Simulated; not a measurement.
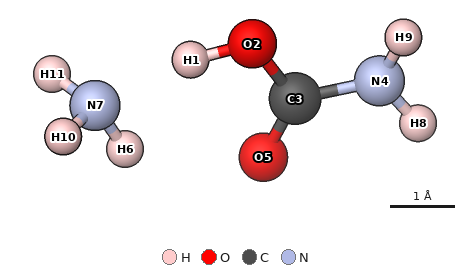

*The structure (ball-and-stick view, seen at a tilt; atoms are numbered from 1 in the order of the input).*

Bond lengths as drawn: C–N 1.36 Å, C–O 1.22 to 1.33 Å, H–N 1.00 to 1.02 Å and H–O 1.01 Å.

# CH₆N₂O₂: single-point calculation

The run: single-point calculation of CH₆N₂O₂. Method and program: RKS PBE0-D4/def2-TZVPP.

The geometry is the reactant side of a reaction. The reaction was set up to form O5–H6 and H1–N7 and to break H1–O2 and H6–N7 (atoms counted from 1 in the order of the input); sticks are drawn by distance alone. The geometry comes from this level: PBE0-D4/def2-TZVP.

## Input file
```yaml
crystal:
  periodic: [false, false, false]
  atoms:
    - {symbol: H, position_ang: [-0.742762, -0.157557, -0.660474]}
    - {symbol: O, position_ang: [-0.548727, -0.915739, -0.027786]}
    - {symbol: C, position_ang: [0.436912, -0.526442, 0.773058]}
    - {symbol: N, position_ang: [0.748714, -1.476758, 1.688552]}
    - {symbol: O, position_ang: [0.991663, 0.556145, 0.717978]}
    - {symbol: H, position_ang: [-0.011303, 1.654631, -0.930089]}
    - {symbol: N, position_ang: [-0.769771, 1.314231, -1.517676]}
    - {symbol: H, position_ang: [1.564369, -1.329912, 2.251933]}
    - {symbol: H, position_ang: [0.360041, -2.397254, 1.604296]}
    - {symbol: H, position_ang: [-0.468144, 1.341996, -2.483105]}
    - {symbol: H, position_ang: [-1.560989, 1.936757, -1.416588]}
basis:
  gaussian: {orbitals: def2-TZVPP}
hamiltonian: {xc: pbe0, dispersion: d4}
output: {orbitals: {seedname: orbitals}}
```

Run as:
```bash
dft run in.yaml --threads 4 --pin off --events-out ev --progress --plain --max-ram 9574MiB
```

## What the program printed
```
Functional definition: PBE0
  name "PBE0"
  cite "Adamo & Barone, J. Chem. Phys. 110, 6158 (1999) doi:10.1063/1.478522"
  cite "Perdew, Burke & Ernzerhof, Phys. Rev. Lett. 77, 3865 (1996) doi:10.1103/PhysRevLett.77.3865"
  parent pbe
  parameter a = 0.25
  parameter kappa = 0.804
  parameter beta = 0.06672455060314922
  exchange = (1 - a)*pbe_x(kappa = kappa, mu = beta*pi^2/3) + a*exact_x
  correlation = pbe_c(beta = beta)
1146 factors; their error is unknown
mean field evaluation 1: about -8193.3611 eV, gradient 8.3e1 eV
mean field evaluation 2: about -8186.2861 eV, gradient 1.0e2 eV
mean field evaluation 4: about -8204.8351 eV, gradient 5.8e0 eV
mean field evaluation 8: about -8204.8921 eV, gradient 1.1e-1 eV
mean field evaluation 16: about -8204.9140 eV, gradient 1.2e-4 eV
mean field -8204.91404624 eV, -301.5250297089 hartree, gradient 2.3e-5 eV, S^2 0.000000; 0 other end points of the search recorded, 0 dependent functions left out
reference -8204.91407381 eV, -301.5250307220 hartree; 21, 21 occupied and 218, 218 virtual orbitals, 1146 factors
Total energy: -8205.04219062 eV, -301.5297389281 hartree
```

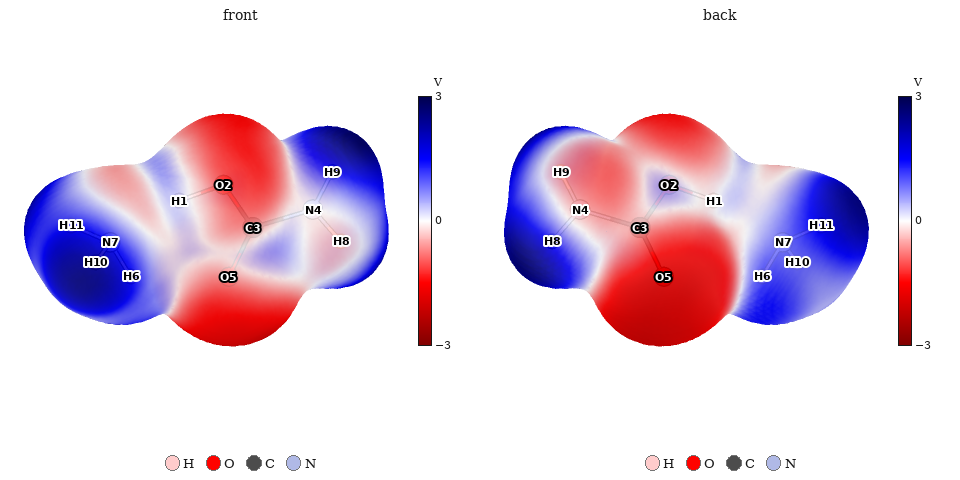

*The molecular electrostatic potential painted on the density surface at 0.004 e/bohr³, seen at a tilt and from behind; the colour scale runs from red (negative) to blue (positive).*

A positive charge is drawn to the negative regions and a negative charge to the positive ones.

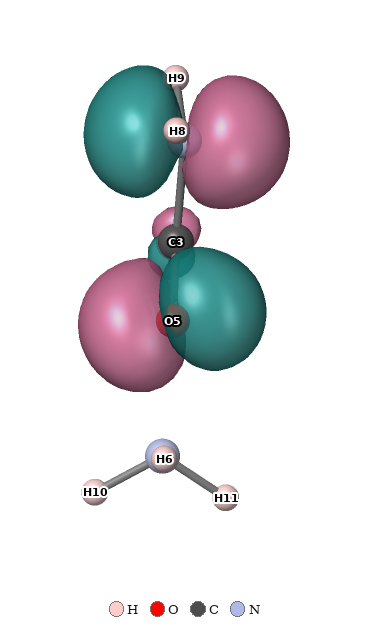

*One frontier orbital at ±0.15 Å⁻³ᐟ² (teal and pink are the two phases), seen at an oblique angle.*

The HOMO−1, at −7.75 eV.

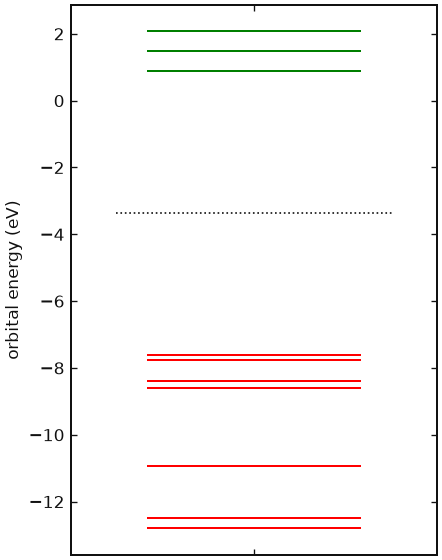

*Orbital energies near the frontier; the dotted line parts filled from empty levels, and levels within 0.02 eV of each other stand side by side.*

Highest filled −7.61 eV, lowest empty 0.89 eV, 8.50 eV apart.

## Summary

```json
{"quantity": "outcome", "value": "converged"}
{"quantity": "total energy", "value": "−8205.0422 eV"}
{"quantity": "mean-field energy", "value": "−8204.9141 eV"}
{"quantity": "dispersion energy", "value": "−0.1281 eV"}
{"quantity": "SCF solution under orbital rotations", "value": "stable"}
{"quantity": "HOMO", "value": "−7.61 eV"}
{"quantity": "LUMO", "value": "0.89 eV"}
{"quantity": "hardware", "value": "4 threads of Arm Neoverse V1, 23 GiB of memory available, shared host"}
{"quantity": "wall time", "value": "2.4 s (CPU time 8.5 s)"}
{"quantity": "peak memory", "value": "0.46 GiB"}
```
